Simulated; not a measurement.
# Vibrations at H_N in Li9S3N (Pm-3m)

Aim: the vibrational modes that H_N brings to Li9S3N (Pm-3m) at charge +1. Model: a cell of 104 host atoms with 1 N taken out and 1 H put in, relaxed beforehand.

Main program and level: unnamed code; plane-wave PAW DFT, PBEsol; finite-displacement force constants among the atoms nearest to a defect, the others at rest.

## Step 1: The structure

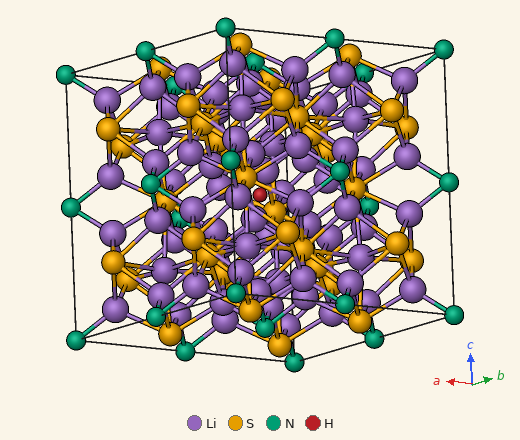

The cell as given, from a free direction (lithium purple, sulfur orange, nitrogen teal, hydrogen red). Some periodic images of atoms are drawn too.

The cell holds 104 atoms: 72 Li, 24 S, 7 N and 1 H. Its edges and angles: a = 10.909 Å, b = 10.909 Å, c = 10.909 Å, α = 90.0°, β = 90.0°, γ = 90.0°. It derives from Li9S3N (space group Pm-3m). Nearest the centre at fractional (0.500, 0.500, 0.500): H104 at 0.00 Å, Li87 at 2.33 Å, Li27 at 2.33 Å, Li93 at 2.33 Å, Li44 at 2.33 Å, Li3 at 2.33 Å, Li19 at 2.33 Å, Li60 at 2.33 Å. The cell carries charge +1.

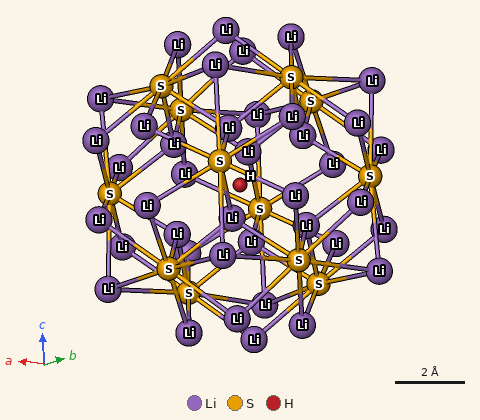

The atoms within 5 Å of the centre.

The cell's shortest repeat is 10.9 Å.

## Step 2: Vibrational modes, charge +1, moment 1

Displacing only the atoms next to the defect is far cheaper than the whole cell and serves for modes that stay there; each atom costs up to six self-consistent solves.

The 9 atoms nearest to the defect's light atom are displaced in turn, the others stay at rest.

Contents of phon.qp1_M1/input.yaml:

```yaml
crystal:
  lattice:
    - [10.90945604, 0.0, 0.0]
    - [0.0, 10.90945604, 0.0]
    - [0.0, 0.0, 10.90945604]
  atoms:
    - { symbol: Li, position: [0.39193804888, 0.10790220809, 0.3920750273] }
    - { symbol: Li, position: [0.10664028953, 0.10738470105, 0.10647049612] }
    - { symbol: Li, position: [0.37719170362, 0.37543724784, 0.37732293557] }
    - { symbol: Li, position: [0.10740037746, 0.39057894909, 0.10726086932] }
    - { symbol: Li, position: [0.39198089601, 0.10817135178, 0.10721492295] }
    - { symbol: Li, position: [0.39193232848, 0.39051908835, 0.10704588857] }
    - { symbol: Li, position: [0.24040557814, 0.23993466661, 0.24052583533] }
    - { symbol: Li, position: [0.10716206677, 0.39054759909, 0.39211400817] }
    - { symbol: Li, position: [0.10734774895, 0.10817092193, 0.39220790082] }
    - { symbol: S, position: [0.24940042435, 0.24921667286, 9.985009e-05] }
    - { symbol: S, position: [9.202996e-05, 0.24921912853, 0.24941581943] }
    - { symbol: S, position: [0.2494366223, -0.00016602776, 0.2494565034] }
    - { symbol: "N", position: [9.082069e-05, -0.00018982522, 0.00011497494] }
    - { symbol: Li, position: [0.39202908876, 0.10818805995, 0.89300490635] }
    - { symbol: Li, position: [0.10733009489, 0.10817571526, 0.60806489697] }
    - { symbol: Li, position: [0.39195877223, 0.39057146622, 0.89314985293] }
    - { symbol: Li, position: [0.10718008498, 0.39054070817, 0.60815101429] }
    - { symbol: Li, position: [0.39190950083, 0.10787601628, 0.60815424491] }
    - { symbol: Li, position: [0.3772173766, 0.37549387071, 0.62287996005] }
    - { symbol: Li, position: [0.24050045344, 0.23992055227, 0.75971515317] }
    - { symbol: Li, position: [0.10745515456, 0.39066494031, 0.89289120158] }
    - { symbol: Li, position: [0.10660481667, 0.10740426824, 0.89374163237] }
    - { symbol: S, position: [0.25070298531, 0.25034842179, 0.50012988949] }
    - { symbol: S, position: [8.577064e-05, 0.24922356, 0.75082267396] }
    - { symbol: S, position: [0.24944204978, -0.00017464286, 0.75078486473] }
    - { symbol: "N", position: [9.101564e-05, -0.0001694191, 0.50013005309] }
    - { symbol: Li, position: [0.37717056165, 0.62426385737, 0.37739822645] }
    - { symbol: Li, position: [0.10743157072, 0.60895836714, 0.10734806424] }
    - { symbol: Li, position: [0.39187093378, 0.89176797754, 0.39207831562] }
    - { symbol: Li, position: [0.10655480766, 0.89224923096, 0.10650145815] }
    - { symbol: Li, position: [0.39194441608, 0.60908694556, 0.10708565385] }
    - { symbol: Li, position: [0.39206024916, 0.89146262591, 0.10724382133] }
    - { symbol: Li, position: [0.24044085123, 0.75971794194, 0.24043414285] }
    - { symbol: Li, position: [0.10732858802, 0.89145292867, 0.39218104764] }
    - { symbol: Li, position: [0.10714997616, 0.60914494014, 0.39208059227] }
    - { symbol: S, position: [0.24938271948, 0.75042916736, 0.00014470342] }
    - { symbol: S, position: [7.857835e-05, 0.75040462875, 0.24942417011] }
    - { symbol: S, position: [0.25133166434, 0.49981456507, 0.25137419705] }
    - { symbol: "N", position: [9.781694e-05, 0.49981486566, 0.00012110138] }
    - { symbol: Li, position: [0.39192979841, 0.60913460276, 0.89317833317] }
    - { symbol: Li, position: [0.10714630523, 0.60914799556, 0.6081180954] }
    - { symbol: Li, position: [0.39198266582, 0.89146629648, 0.89302904274] }
    - { symbol: Li, position: [0.10734061361, 0.89146332468, 0.60804336315] }
    - { symbol: Li, position: [0.37718506204, 0.62430378988, 0.62283743402] }
    - { symbol: Li, position: [0.39188707017, 0.89173210768, 0.60817952976] }
    - { symbol: Li, position: [0.24035912697, 0.75965560088, 0.75979496515] }
    - { symbol: Li, position: [0.1065923667, 0.89227616555, 0.89374482887] }
    - { symbol: Li, position: [0.10738172137, 0.60904167131, 0.89299396187] }
    - { symbol: S, position: [0.25063198816, 0.74933510505, 0.50010950896] }
    - { symbol: S, position: [9.098344e-05, 0.75040452859, 0.75082437617] }
    - { symbol: S, position: [0.25133503652, 0.49987445354, 0.74886243373] }
    - { symbol: "N", position: [8.148367e-05, 0.49980560191, 0.50011497201] }
    - { symbol: Li, position: [0.89285739519, 0.10816552512, 0.39217557071] }
    - { symbol: Li, position: [0.60812196483, 0.10816550166, 0.10724624401] }
    - { symbol: Li, position: [0.89302081882, 0.39051537043, 0.39209626534] }
    - { symbol: Li, position: [0.60821347807, 0.39055105324, 0.10708798859] }
    - { symbol: Li, position: [0.89363415925, 0.10732201814, 0.106482369] }
    - { symbol: Li, position: [0.89275150975, 0.39068766021, 0.10734636528] }
    - { symbol: Li, position: [0.75982333724, 0.23981650281, 0.24036823943] }
    - { symbol: Li, position: [0.62310674825, 0.37532954541, 0.37729763165] }
    - { symbol: Li, position: [0.60830563374, 0.10784342483, 0.3920650433] }
    - { symbol: S, position: [0.75079364648, 0.2492069177, 0.00014753401] }
    - { symbol: S, position: [0.50008481649, 0.25038438385, 0.25078259893] }
    - { symbol: S, position: [0.75073852065, -0.00017698286, 0.24946389031] }
    - { symbol: "N", position: [0.5000838095, -0.00017146633, 0.00013083291] }
    - { symbol: Li, position: [0.89360554587, 0.1073231028, 0.89376612751] }
    - { symbol: Li, position: [0.60828068282, 0.10788007432, 0.60816851515] }
    - { symbol: Li, position: [0.89280394006, 0.39058940397, 0.89298140732] }
    - { symbol: Li, position: [0.62310291642, 0.37531795424, 0.62295042079] }
    - { symbol: Li, position: [0.89285032485, 0.1081543812, 0.60804173451] }
    - { symbol: Li, position: [0.89302805378, 0.39050521412, 0.60813149011] }
    - { symbol: Li, position: [0.75986175375, 0.23986083071, 0.75984491285] }
    - { symbol: Li, position: [0.60824758375, 0.39051536573, 0.89318717524] }
    - { symbol: Li, position: [0.60818360452, 0.10816289241, 0.89303785748] }
    - { symbol: S, position: [0.7495133509, 0.25029596684, 0.50011514139] }
    - { symbol: S, position: [0.50006017413, 0.25038423387, 0.74945414542] }
    - { symbol: S, position: [0.75073474856, -0.0001643912, 0.75078931071] }
    - { symbol: "N", position: [0.50008728981, -0.00018397867, 0.50011655714] }
    - { symbol: Li, position: [0.89300848313, 0.60909409284, 0.39214888585] }
    - { symbol: Li, position: [0.60822156878, 0.60912649775, 0.1070630718] }
    - { symbol: Li, position: [0.89282744548, 0.89144740584, 0.39220716304] }
    - { symbol: Li, position: [0.60820441033, 0.89144439291, 0.10723326586] }
    - { symbol: Li, position: [0.89279316299, 0.60907070084, 0.10725900113] }
    - { symbol: Li, position: [0.89352181029, 0.89219593281, 0.10649716072] }
    - { symbol: Li, position: [0.75972325261, 0.75955789402, 0.24056780235] }
    - { symbol: Li, position: [0.60822942025, 0.89170895114, 0.39209487122] }
    - { symbol: Li, position: [0.62288578663, 0.62419381924, 0.37744846941] }
    - { symbol: S, position: [0.75077086771, 0.75039964918, 0.00010259527] }
    - { symbol: S, position: [0.50007940453, 0.74925006755, 0.2507635108] }
    - { symbol: S, position: [0.74883896714, 0.49988967976, 0.25137646953] }
    - { symbol: "N", position: [0.50007976848, 0.49980394482, 0.00012149289] }
    - { symbol: Li, position: [0.89274936985, 0.60897322256, 0.8928972567] }
    - { symbol: Li, position: [0.6228855799, 0.62416624122, 0.62283904413] }
    - { symbol: Li, position: [0.89356968251, 0.89220112241, 0.89373773854] }
    - { symbol: Li, position: [0.60825649622, 0.89173755056, 0.60817019433] }
    - { symbol: Li, position: [0.89299218469, 0.60909359927, 0.60815631311] }
    - { symbol: Li, position: [0.89285646119, 0.89145551654, 0.60807779174] }
    - { symbol: Li, position: [0.75967082908, 0.75963036276, 0.75970344564] }
    - { symbol: Li, position: [0.60813958169, 0.89144130128, 0.89300776293] }
    - { symbol: Li, position: [0.60820888817, 0.6090930005, 0.8931567944] }
    - { symbol: S, position: [0.74950079191, 0.74929941694, 0.50014625841] }
    - { symbol: S, position: [0.50010123266, 0.74925984057, 0.74949185853] }
    - { symbol: S, position: [0.74884715234, 0.49982106163, 0.74887847654] }
    - { symbol: H, position: [0.50009362847, 0.5000478683, 0.50015265921] }
  host:
    repeats: [2, 2, 2]
    atoms:
      - { symbol: Li, position: [0.78303726, 0.21696274, 0.78303726] }
      - { symbol: Li, position: [0.21696274, 0.21696274, 0.21696274] }
      # ... 11 more atoms of the perfect host
total_charge: 1
basis:
  ecutwfc: 420
  xc_grid: 2
hamiltonian:
  xc: pbesol
kpoints:
  mp_grid: { grid: [1, 1, 1] }
magnetization:
  spin_polarized: true
  initial_magnetization: 1
  spin_locking: { lock_magnetization: hard }
scf:
  occupations: { method: fermi_dirac, width: 0.01 }
  max_iter: 60
output: {}
checkpoint:
  read: "../qp1_M1.relax_smeared.run"
  write: "../phon.qp1_M1.run"
  compress: false
  write_wavefunctions: false
  write_every: 100000
phonons:
  supercell: [1, 1, 1]
  displaced_sites: [2, 18, 26, 43, 59, 68, 86, 92, 103]
```

Launch:

```sh
> dft run input.yaml --threads 4 --pin off --max-ram 7536MiB --backend cpu --events-out ev --progress --plain --runs-dir out
```

Numbers of over 12 decimals in the logs are rounded to 6 here.

Output:

```text
[... repeated set-up lines and file paths are left out, and long positions are rounded to six places ...]
Engine: dft, aarch64-unknown-linux-gnu
Pseudopotentials: kind: paw
Pseudopotential: Li, paw, valence charge 3, recommended cutoff 420 eV (normal), Li.paw
Pseudopotential: S, paw, valence charge 6, recommended cutoff 420 eV (normal), S.paw
Pseudopotential: N, paw, valence charge 5, recommended cutoff 420 eV (normal), N.paw
Pseudopotential: H, paw, valence charge 1, recommended cutoff 420 eV (normal), H.paw
Functional definition: PBEsol
  exchange = pbesol_x
  correlation = pbesol_c
Crystal: 104 atoms, lattice volume = 1298.402 Å³
Basis set: ecut = 420 eV, 25413 PW (Γ), exchange–correlation on 150×150×150 points (8 copies of the dense FFT grid, shifted against one another)
Bands: 302, of which v1, the nominal top of the filled ones, is band 198 counted from 1 (197 counted from 0)
Symmetry: 1 space group operations
k-points: 1
Non-local potential: Li, projectors of the file, l = 0: 3, l = 1: 2, l = 2: 1
Non-local potential: S, projectors of the file, l = 0: 2, l = 1: 2, l = 2: 2
Non-local potential: N, projectors of the file, l = 0: 2, l = 1: 2, l = 2: 1
Non-local potential: H, projectors of the file, l = 0: 2, l = 1: 1
PAW form: soft (Blöchl's): semilocal exchange-correlation on the pseudo side does not see the compensation charge
PAW frozen core: S, regenerated for the run's functional, and the local potential with it (the file was generated under x = pbe(κ = 0.804, μ = 0.219515), c = pbe(β = 0.066725))
PAW frozen core: N, regenerated for the run's functional, and the local potential with it (the file was generated under x = pbe(κ = 0.804, μ = 0.219515), c = pbe(β = 0.066725))
PAW one-centre angular grid: Li, 110 points (default); XC on 64 Gauss nodes
PAW one-centre angular grid: S, 110 points (default); XC on 64 Gauss nodes
PAW one-centre angular grid: N, 110 points (default); XC on 64 Gauss nodes
PAW one-centre angular grid: H, 110 points (default); XC on 64 Gauss nodes
Initial density: read from a saved state, or passed on in memory by an earlier SCF of this step, an earlier step, the calling program or the single point that the run made first
Stability of the state it starts from, as read at its close in the collinear treatment: not read negative (Ritz values of 1 − χ₀K, real part plus size of imaginary part, from 1.2 to 1.3, by its mixing steps under no symmetry); [...]
Starting moments: Σ|m| = 1 μB on 104 of 104 sites; this step starts from the density that it was given
Initial wavefunctions: those read from a saved state, or passed on in memory by an earlier step or the calling program
Functional: x = pbesol(κ = 0.804, μ = 0.123457), c = pbesol(β = 0.046)
[...]
E_vxc        = -3694.900958  (∫ρ·V_xc dr)
  E_paw        = -16289.418922  (= ΣΔE_a)
  E_vpaw       = -1094.718341  (= ΣTr[D̂ρ^β])
  E_aug_tail   = 0.001133  (compensation charges beyond the density's cutoff)
  E_ewald      = -13711.158228
  E_core_change = 1.683475  (= ΣΔE_core)
  E_smearing   = -0.000267  (= −TS)
  E_closure    = 0.000000  (closes the sum)
  E_deformation_potential = 13.982947  (in the stress; not in F)
  Σ components = -38631.003265   (vs F -38631.003265, Δ=0.00e0)
--- Forces (eV/Å), atoms counted from 1 ---
  atom   1  Li     0.00022577    -0.00043071    -0.00167091
  atom   2  Li    -0.00121774    -0.00131320     0.00201900
  atom   3  Li    -0.00003897    -0.00000282    -0.00045938
  [... 15 atoms left out ...]
  atom  19  Li    -0.00059266    -0.00039537     0.00099504
  [... 7 atoms left out ...]
  atom  27  Li    -0.00032571    -0.00042177    -0.00166768
  [... 10 atoms left out ...]
  atom  38  S     -0.00018556     0.00015341    -0.00039836
  [... 5 atoms left out ...]
  atom  44  Li    -0.00018141    -0.00065969     0.00176601
  [... 15 atoms left out ...]
  atom  60  Li    -0.00086119     0.00157094    -0.00059640
  [... 8 atoms left out ...]
  atom  69  Li    -0.00109339     0.00145426     0.00025041
  [... 17 atoms left out ...]
  atom  87  Li     0.00116652    -0.00003241    -0.00168017
  [... 5 atoms left out ...]
  atom  93  Li     0.00164791     0.00011556     0.00131216
  [... 10 atoms left out ...]
  atom 104  H     -0.00036318    -0.00100143    -0.00013879
  max |Σ_I F_I| component: 2.73e-6 eV/Å
--- Band table (eV) ---
  k-point 0 ↑: bands = ["-41.5905", "-41.5904", "-41.5904", "-41.5903", [... 294 left out ...] "11.2986", "11.3176", "11.3547", "11.3551"]
  k-point 0 ↓: bands = ["-41.5905", "-41.5905", "-41.5904", "-41.5904", [... 294 left out ...] "11.3117", "11.3259", "11.3744", "11.3744"]
--- Phonons: 54 displaced members + reference (amplitude 0.0025 Å, Σ member SCF iterations 333) ---
  symmetry images taken by strict's conditions (phonons.symmetry_images: auto; settled by no image being taken that strict refuses)
  force constants formed among 9 of 104 sites (Li 2, Li 18, Li 26, Li 43, Li 59, Li 68, Li 86, Li 92, H 103); the other 95 at rest. The modes move the named sites alone.
  the frequencies, the zero-point energy and the sums are of the block with the acoustic sum rule laid on its rows. Row sums over every site: 4.6e-5 eV/Å² at the most
  transpose residual: 3.5e-5 eV/Å²
  largest component of a force at the reference: 1.8e-3 eV/Å on a named site, 2.7e-3 eV/Å on a site at rest
  frequencies among the named sites at Γ of the cell (cm⁻¹): 259.34 294.82 301.55 302.22 314.12 318.77 319.17 320.64 329.25 335.84 336.24 339.20 342.45 348.57 350.41 404.22 410.71 411.13 427.50 427.54 428.38 437.68 440.94 459.33 588.50 609.75 611.48
  unstable modes among the named sites: 0
  frequencies as built, with no sum rule (cm⁻¹): 259.33 294.82 301.54 302.22 314.11 318.77 319.17 320.63 329.25 335.84 336.24 339.20 342.45 348.57 350.40 404.22 410.71 411.13 427.50 427.54 428.38 437.68 440.94 459.33 588.49 609.74 611.47
  zero-point energy: 0.649041 eV/cell   skipped modes (ω ≤ 0): 0
  not written: the harmonic force-constant file, the file of eigenvectors (these modes' are written with the force constants), the density of states and the dispersion, which are of every site
[key lines of the parts left out:]
SCF converged after 5 iterations
Magnetization: 1.0000 μB (198.0000 up, 197.0000 down)
Free energy (F): -38631.003265 eV
Fermi energy:    6.015016 (↑ 6.015041, ↓ 4.919376) eV
```

Run time: 14 min. Hardware: 4 threads of Arm Neoverse V1, shared host; peak memory 2.5 GiB; 55 min of CPU time.

Reading the cycles: dr2 is the Hartree energy of the density residual (eV), the measure of convergence; HF is the Harris–Foulkes estimate of the energy, which meets the free energy F at convergence.

Frequencies (cm⁻¹): 259, 295, 302, 302, 314, 319, 319, 321, 329, 336, 336, 339, 342, 349, 350, 404, 411, 411, 428, 428, 428, 438, 441, 459, 588, 610, 611.

The highest modes, neighbours within 0.3 cm⁻¹ together, with the atoms that hold the largest share of the mass-weighted motion:

```csv
mode (cm⁻¹),modes,mostly on,share
611,1,H104,0.81
610,1,H104,0.81
588,1,H104,0.86
459,1,8 Li atoms,1.00
441,1,8 Li atoms,1.00
438,1,8 Li atoms,1.00
428,1,8 Li atoms,1.00
428,2,8 Li atoms,1.00
411,1,8 Li atoms,1.00
411,1,8 Li atoms,1.00
404,1,8 Li atoms,1.00
```

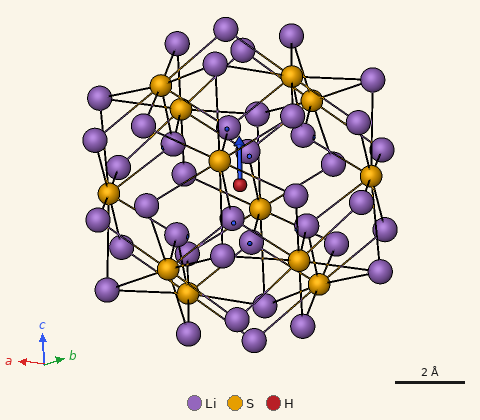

Displacements in the mode at 611 cm⁻¹; arrows are exaggerated.

The same force constants with one atom's mass changed (harmonic; one of equivalent atoms and modes; a selection: the three modes with most weight on each atom were tried, and rows pass where the shift fits the atom's share).

```csv
atom,mass (u),new mass (u),mode (cm⁻¹),with the new mass (cm⁻¹),old over new
H104,1.008,2.014,612,484,1.263
H104,1.008,2.014,610,483,1.263
H104,1.008,2.014,588,454,1.296
```

## Step 3: Summary of results

```json
{
 "atoms displaced": "9",
 "highest modes": "611, 610, 588, 459 cm⁻¹",
 "highest mode lies on": "H104, share 0.81"
}
```

**Reading.** The highest mode among the displaced atoms lies at 611 cm⁻¹, with a share of 0.81 on H104. More than 3 % above the host's highest zone-centre mode (586 cm⁻¹, from a linear-response run of the host's unit cell, which may be at another functional or a lower cutoff, so it is good to some per cent) lie 611 cm⁻¹ (H104), 610 cm⁻¹ (H104). A mode above the host's spectrum can't spread into the crystal, and holding atoms can only lower the highest mode, so that one is local unless the host has higher modes off the zone centre. In the relaxed cell the nearest neighbours of H104 are Li93 at 2.33 Å, Li87 at 2.33 Å and Li44 at 2.33 Å. Deuterium moves the 612 cm⁻¹ mode to 484 cm⁻¹, a ratio of 1.263 against √2 = 1.414 for a hydrogen on a fixed wall. The deuterium mode falls into the host's spectrum, where it can mix. Limits: harmonic modes at zero temperature, the far atoms held, one cell of 104 atoms sampled at the zone centre, and PBEsol's own bond lengths, which move frequencies by a few per cent.

[Logs are printed without paths, hosts, clocks, repeated set-up lines and the standing remarks that a program may print on its own settings, such as how far it seeks lower states.]

[Hosts, paths, dates, database ids (printed as entryN), source tags and the programs' standing remarks are cut or masked in the printed files.]

[For some hosts the program warned that the k-mesh of the response run may be too coarse for force constants and the static dielectric constant; such warnings are not shown here.]
